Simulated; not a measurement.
## Sensitivity of the G0W0 gap of BiOCl (P4/nmm)

Aim: change settings of a G0W0 run on BiOCl (P4/nmm) and see what moves.

Program: an electronic-structure code. Level of theory: G0W0 on PBE, plane waves, PAW. Results are calculated unless marked as measured.

### Step 1. The starting structure

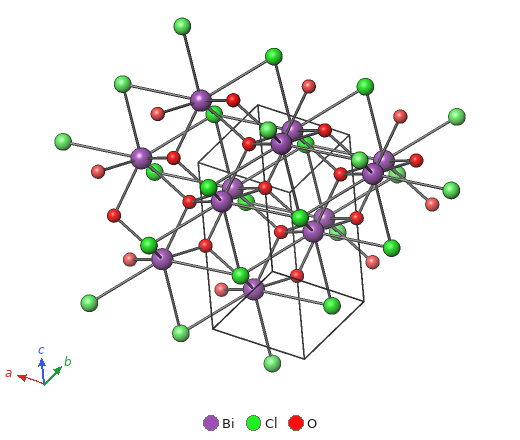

The cell as given, from a free direction (bismuth purple, chlorine green, oxygen red). 2×2×1 cells are drawn. Some periodic images of atoms are drawn too.

As a file:

```cif
data_structure
_symmetry_space_group_name_H-M 'P 1'
_symmetry_Int_Tables_number 1
_cell_length_a 3.8855
_cell_length_b 3.8855
_cell_length_c 7.3489
_cell_angle_alpha 90.000
_cell_angle_beta 90.000
_cell_angle_gamma 90.000
_cell_volume 110.95
loop_
_atom_site_label
_atom_site_type_symbol
_atom_site_fract_x
_atom_site_fract_y
_atom_site_fract_z
_atom_site_occupancy
Bi1 Bi 0.50000 0.00000 0.32904 1
Bi2 Bi 0.00000 0.50000 0.67096 1
Cl3 Cl 0.00000 0.50000 0.14720 1
Cl4 Cl 0.50000 0.00000 0.85280 1
O5 O 0.00000 0.00000 0.50000 1
O6 O 0.50000 0.50000 0.50000 1
```

The cell and positions come from the Crystallography Open Database and are kept as given unless a step says otherwise. Spin-orbit coupling is left out unless a step names it. The default PAW set here is soft_2. Its files were made with PBE.

### Step 2. The base run: 4×4×2 mesh, 251 empty bands, screening to 100 eV

G0W0 replaces the xc potential by the self-energy, built once from these orbitals. Only a window of levels is corrected, while the sums run over the empty bands that the input names.

Contents of input.yaml:

```yaml
crystal:
  lattice:
    - [3.88551, 0.0, 0.0]
    - [0.0, 3.88551, 0.0]
    - [0.0, 0.0, 7.3489]
  atoms:
    - { symbol: Bi, position: [0.5, 0.0, 0.32904] }
    - { symbol: Bi, position: [0.0, 0.5, 0.67096] }
    - { symbol: Cl, position: [0.0, 0.5, 0.1472] }
    - { symbol: Cl, position: [0.5, 0.0, 0.8528] }
    - { symbol: O, position: [0.0, 0.0, 0.5] }
    - { symbol: O, position: [0.5, 0.5, 0.5] }
kpoints:
  mp_grid: { grid: [4, 4, 2] }
hamiltonian:
  xc: pbe
scf:
  occupations: { method: fixed }
gw:
  n_empty_bands: 251
  ecut_chi: 100.0
  qp_bands: [v2, c2]
  qp_kpoints: band_edges
  screening: { model: contour_deformation }
```

On the command line:

```sh
> dft run input.yaml --threads 3 --pin off --max-ram 64512MiB --backend cuda --events-out ev --progress --plain --runs-dir out --devices 1 --max-vram 24GiB  # rebuilt from the run's record
```

Numbers of over 12 decimals in the logs are rounded to 6 here.

The program printed:

```text
GPUs: using 1 of 1 available (devices: 1).
Engine: dft, x86_64-unknown-linux-gnu
Pseudopotentials: kind: paw
Pseudopotential: Bi, paw, valence charge 15, recommended cutoff 420 eV (normal), Bi.paw
Pseudopotential: Cl, paw, valence charge 7, recommended cutoff 420 eV (normal), Cl.paw
Pseudopotential: O, paw, valence charge 6, recommended cutoff 420 eV (normal), O.paw
Functional definition: PBE
  parameter kappa = 0.804
  parameter beta = 0.066725
  exchange = pbe_x(kappa = kappa, mu = beta*pi^2/3)
  correlation = pbe_c(beta = beta)
device memory: the entry about to start is reckoned to put 1.4 GiB on a device that reports 66.1 GiB free (of which the cap on the GPU budget leaves the run 24.0 GiB)
GPU FFT provider: cuFFT
GPU libraries: cuBLAS 13.8.1, cuFFT 12.4.0, cuSOLVER 12.3.2
Crystal: 6 atoms, lattice volume = 110.948 Å³
Basis set: ecut = 420 eV, 2177 PW (Γ)
Bands: 34, of which v1, the nominal top of the filled ones, is band 28 counted from 1 (27 counted from 0)
Symmetry: 16 space group operations
Space group: P4/nmm (ITA 129), of the structure as read, at distance tolerance 4.8e-5 Å
k-points: 12 of 32
Non-local potential: Bi, projectors of the file, l = 0: 2, l = 1: 2, l = 2: 2, l = 3: 2
Non-local potential: Cl, projectors of the file, l = 0: 2, l = 1: 2, l = 2: 2
Non-local potential: O, projectors of the file, l = 0: 2, l = 1: 2, l = 2: 1
PAW form: soft (Blöchl's): semilocal exchange-correlation on the pseudo side does not see the compensation charge
PAW one-centre angular grid: Bi, 590 points (default); XC on 64 Gauss nodes
PAW one-centre angular grid: Cl, 110 points (default); XC on 64 Gauss nodes
PAW one-centre angular grid: O, 110 points (default); XC on 64 Gauss nodes
Initial density: superposition of atomic densities (neutral atoms: chi_scale 0, normalization atom), corrected by the library's trained network
Initial wavefunctions: pseudopotential atomic-orbital guess
GPU buffer pool allocated for 36450 grid points (all kernels)
GPU transforms: local potential and band sums: pruned to the plane-wave sphere, on 25×25×50
Functional: x = pbe(κ = 0.804, μ = 0.219515), c = pbe(β = 0.066725)
SCF iter   1: F=—  HF=-28089.399727 eV  |F-HF|=—  |Δ(HF+E_count)|=         —  Δρ=1.42e-3  dr2=1.47e-3  ethr=1.77e-3  ⟨swp⟩=5.0  Hψ=1545  notcnv=0  defer=47
preconditioner: auto → Resta (q_TF=auto, 2.434 Å⁻¹)  ε∞=3.5  [insulator: Δε(μ)=2.714 eV  Ē_g=16.760 eV  n_scr=28 (ndim 8)  ℏωp=26.4 eV  f_vac=0.006  ε∞_Penn≈3.5]
SCF iter   2: F=—  HF=-28089.399960 eV  |F-HF|=—  |Δ(HF+E_count)|=   2.32e-4  Δρ=7.95e-4  dr2=3.34e-4  ethr=2.63e-6  ⟨swp⟩=2.6  Hψ=877  notcnv=0  defer=48
SCF iter   3: F=—  HF=-28089.400297 eV  |F-HF|=—  |Δ(HF+E_count)|=   3.38e-4  Δρ=3.96e-4  dr2=1.06e-4  ethr=5.96e-7  ⟨swp⟩=2.0  Hψ=593  notcnv=0  defer=48
[...]
NSCF: frozen V_eff on 12 k-points
G₀W₀ screening: q 1/12
[... further progress lines ...]
SCF converged after 6 iterations
Free energy (F): -28089.400458 eV
Harris-Foulkes:  -28089.400458 eV  (|F-HF|=3.10e-8)
Internal energy: -28089.400458 eV  (E = F + TS)
E sigma→0 (E₀):  -28089.400458 eV
Fermi energy:    7.855748 eV
--- Per-component energies (eV) ---
  E_band       = -195.363495
  E_kinetic    = 1276.490008
  E_local      = -4726.448253  (includes V_loc(G=0)·N_el)
  E_nonlocal   = 1282.353699
  E_hartree    = 1667.607031
  E_xc         = -667.861234
  E_vxc        = -724.925097  (∫ρ·V_xc dr)
  E_paw        = -22960.652727  (= ΣΔE_a)
  E_vpaw       = -638.054941  (= ΣTr[D̂ρ^β])
  E_aug_tail   = 0.004287  (compensation charges beyond the density's cutoff)
  E_ewald      = -3960.893269
  E_smearing   = -0.000000  (= −TS)
  E_closure    = 0.000000  (closes the sum)
  Σ components = -28089.400458   (vs F -28089.400458, Δ=0.00e0)
--- Band table (eV; the first three rows and the last of 12) ---
  k-point 0: bands = [... 24 lower, 6.8671, 6.8671, 6.9540, 7.1891, 11.0669, 11.7666, 13.3116, 13.3116, ... 2 higher]
  k-point 1: bands = [... 24 lower, 7.1252, 7.1252, 7.5311, 7.5550, 10.5742, 10.9879, 13.3304, 13.3304, ... 2 higher]
  k-point 2: bands = [... 24 lower, 6.8721, 7.3780, 7.5722, 7.6281, 12.3154, 12.6715, 12.7969, 13.0129, ... 2 higher]
  k-point 11: bands = [... 24 lower, 6.5172, 6.5172, 7.2835, 7.2835, 12.4544, 12.4544, 14.0456, 14.0456, ... 2 higher]
--- G₀W₀: contour deformation, 6 samples at zero and on the imaginary axis and 1 off it, 32 q-points, 251 empty bands' worth ---
  eigenvalues of the whole cell's RPA ε∞ on this k-mesh (on a slab, of 1 + 4πα/V) = 4.9991, 6.3157, 6.3157; static W/v taken at q = 0 is 0.171131
  bands read: the sum over 279 bands ends inside a degenerate multiplet in 6 slots, whose members it reads at an even weight; the widest, k=4: bands 279 to 280 (counted from 1) at 1/2 each
  gw.qp_kpoints: band_edges: 12 of 12 stored k-points solved, in 2 passes; an edge of the gap read off the rows below is read off those points alone
    ik  band        ε_KS         Σx   Σc(E_QP)       V_xc       Z   E_QP_lin       E_QP  E_QP is
     0    27      6.9540   -21.0511     3.4711   -16.8990  0.7476     6.2648     6.2731  root
     0    28      7.1891   -22.1097     3.1731   -18.4948  0.7564     6.7445     6.7473  root
     0    29     11.0669   -10.7773    -3.6159   -14.8654  0.8111    11.5411    11.5391  root
     0    30     11.7666   -10.7352    -3.5949   -14.8328  0.8041    12.2718    12.2693  root
     1    27      7.5311   -21.1959     3.0135   -17.4406  0.7568     6.7804     6.7894  root
     1    28      7.5550   -23.7797     3.7337   -19.7246  0.7476     7.2322     7.2336  root
     1    29     10.5742    -9.7900    -3.4848   -13.6576  0.8157    10.9583    10.9570  root
     1    30     10.9879    -9.4308    -3.7490   -13.6020  0.8174    11.4118    11.4102  root
[...]
11    27      7.2835   -26.1965     4.7660   -21.2742  0.7315     7.1268     7.1271  root
    11    28      7.2835   -26.1965     4.7660   -21.2742  0.7315     7.1268     7.1271  root
    11    29     12.4544   -12.0627    -3.6278   -16.3041  0.7968    13.0720    13.0680  root
    11    30     12.4544   -12.0627    -3.6278   -16.3041  0.7968    13.0720    13.0680  root
```

Elapsed: 8.8 s, on 1 × NVIDIA H100 80GB HBM3 (shared by 3 runs) with 3 threads of AMD EPYC 7R13 (Zen 3), shared host; peak memory 1.4 GiB; 9.5 s of CPU time.

The column dr2 measures how far the density is from self-consistency, as an energy; F and HF (Harris–Foulkes) agree once it is small.

Numbers from this step:

| Property | Result |
| --- | --- |
| bands summed | 279 |
| RPA ε∞ on this mesh (eigenvalues) | 4.999, 6.316, 6.316 |
| plane waves in the screening matrix | 247 |
| q-points in the mesh | 32 |
| G0W0 gap on the mesh | 3.521 eV |
| k of the valence top | 0, 0.25, -0.5 |
| k of the conduction bottom | 0, 0, -0.5 |
| starting gap on the mesh | 2.718 eV |
| Z at the valence top | 0.7579 |
| Z at the conduction bottom | 0.8157 |
| least direct G0W0 gap on the computed points | 3.723 eV |

The gap on the mesh goes from 2.72 eV to 3.52 eV, a correction of +0.80 eV, though a band edge has moved to another state.

### Step 3. Variant: coarser q mesh

Edit input.yaml of step 2 so:

```diff
@@ -20,3 +20,3 @@
   n_empty_bands: 251
-  ecut_chi: 100.0
+  ecut_chi: 100
   qp_bands: [v2, c2]
@@ -24 +24,2 @@
   screening: { model: contour_deformation }
+  q_mesh: [2, 2, 1]
```

The program printed:

```text
GPUs: using 1 of 1 available (devices: 1).
[...]
GPU FFT provider: cuFFT
GPU libraries: cuBLAS 13.8.1, cuFFT 12.4.0, cuSOLVER 12.3.2
Crystal: 6 atoms, lattice volume = 110.948 Å³
Basis set: ecut = 420 eV, 2177 PW (Γ)
Bands: 34, of which v1, the nominal top of the filled ones, is band 28 counted from 1 (27 counted from 0)
[... 1 set-up line as in the run before ...]
[...]
k-points: 12 of 32
[...]
GPU buffer pool allocated for 36450 grid points (all kernels)
[...]
SCF iter   1: F=—  HF=-28089.399727 eV  |F-HF|=—  |Δ(HF+E_count)|=         —  Δρ=1.42e-3  dr2=1.47e-3  ethr=1.77e-3  ⟨swp⟩=5.0  Hψ=1545  notcnv=0  defer=47
[...]
SCF iter   6: F=-28089.400458 eV  HF=-28089.400458 eV  |F-HF|=3.10e-8  |Δ(HF+E_count)|=   6.29e-7  Δρ=6.11e-6  dr2=2.51e-8  ethr=1.79e-10  ⟨swp⟩=9.2  Hψ=1635  notcnv=0
SCF 1 converged in 6 iterations: F = -28089.400458 eV  dr2 = 2.51e-8
[...]
NSCF: frozen V_eff on 12 k-points
[...]
G₀W₀ screening: q 1/3
[... further progress lines ...]
SCF converged after 6 iterations
Free energy (F): -28089.400458 eV
[...]
Internal energy: -28089.400458 eV  (E = F + TS)
E sigma→0 (E₀):  -28089.400458 eV
Fermi energy:    7.855748 eV
[...]
--- Band table (eV; the first three rows and the last of 12) ---
  k-point 0: bands = [... 24 lower, 6.8671, 6.8671, 6.9540, 7.1891, 11.0669, 11.7666, 13.3116, 13.3116, ... 2 higher]
  k-point 1: bands = [... 24 lower, 7.1252, 7.1252, 7.5311, 7.5550, 10.5742, 10.9879, 13.3304, 13.3304, ... 2 higher]
  k-point 2: bands = [... 24 lower, 6.8721, 7.3780, 7.5722, 7.6281, 12.3154, 12.6715, 12.7969, 13.0129, ... 2 higher]
  k-point 11: bands = [... 24 lower, 6.5172, 6.5172, 7.2835, 7.2835, 12.4544, 12.4544, 14.0456, 14.0456, ... 2 higher]
[...]
0    27      6.9540   -21.1847     3.6109   -16.8990  0.7456     6.2711     6.2793  root
     0    28      7.1891   -22.3280     3.3817   -18.4948  0.7517     6.7344     6.7375  root
     0    29     11.0669   -10.3653    -4.0340   -14.8654  0.7995    11.5355    11.5330  root
     0    30     11.7666   -10.4085    -3.9341   -14.8328  0.7943    12.2596    12.2568  root
     1    27      7.5311   -21.6244     3.4040   -17.4406  0.7504     6.7405     6.7514  root
     1    28      7.5550   -24.0856     4.0183   -19.7246  0.7410     7.2105     7.2123  root
     1    29     10.5742    -9.2929    -3.9771   -13.6576  0.8020    10.9636    10.9618  root
     1    30     10.9879    -9.0156    -4.1700   -13.6020  0.8035    11.4064    11.4044  root
[...]
11    27      7.2835   -26.3896     4.9442   -21.2742  0.7260     7.1119     7.1123  root
    11    28      7.2835   -26.3896     4.9442   -21.2742  0.7260     7.1119     7.1123  root
    11    29     12.4544   -11.8238    -3.8899   -16.3041  0.7901    13.0489    13.0448  root
    11    30     12.4544   -11.8238    -3.8899   -16.3041  0.7901    13.0489    13.0448  root
```

The job ended after 5.8 s (1 × NVIDIA H100 80GB HBM3 (shared by 3 runs) with 3 threads; peak memory 1.3 GiB).

Against the base:

```
setting  base    variant
 q mesh     -  [2, 2, 1]
```

```
                                    quantity  variant   base
                    starting gap on the mesh    2.718  2.718
                        G0W0 gap on the mesh    3.541  3.521
least direct G0W0 gap on the computed points    3.750  3.723
                        Z at the valence top    0.751  0.758
                  Z at the conduction bottom    0.802  0.816
```

### Step 4. Summary of results

```yaml
base: 3.52 eV, 8.8 s
coarser_q_mesh: 3.54 eV, 5.8 s
```

What this shows: Coarser q mesh: the gap moves by +0.02 eV; such settings are too crude to quote. All runs here use a coarse mesh and modest cutoffs; they test settings and are not final values. The 4×4×2 mesh is coarse for this cell (its supercell is 15 Å along the shortest edge). The RPA ε∞ on it, from the PBE start, is 5.00 and 6.32; such meshes misread the long-range screening, most where the gap is narrow. Where an edge is built on 6p states of lead, bismuth or thallium, scalar-relativistic gaps usually stand too wide, by a few tenths to over one eV. The many-body steps are scalar-relativistic: spin-orbit coupling is not in them.

[Paths, hosts, dates, memory and timing lines, banners, echoed tables and standing remarks are left out of the program output.]

[Logs are printed without paths, hosts, clocks, repeated set-up lines and the standing remarks that a program may print on its own settings, such as how far it seeks lower states.]

[Runs of the session that timed out or met a known fault of the program may be left out.]

[Cells called generated may have been cut or substituted from an entry of the Crystallography Open Database or the Materials Project.]

[Hosts, paths, dates, database ids (printed as entryN), source tags and the programs' standing remarks are cut or masked in the printed files.]
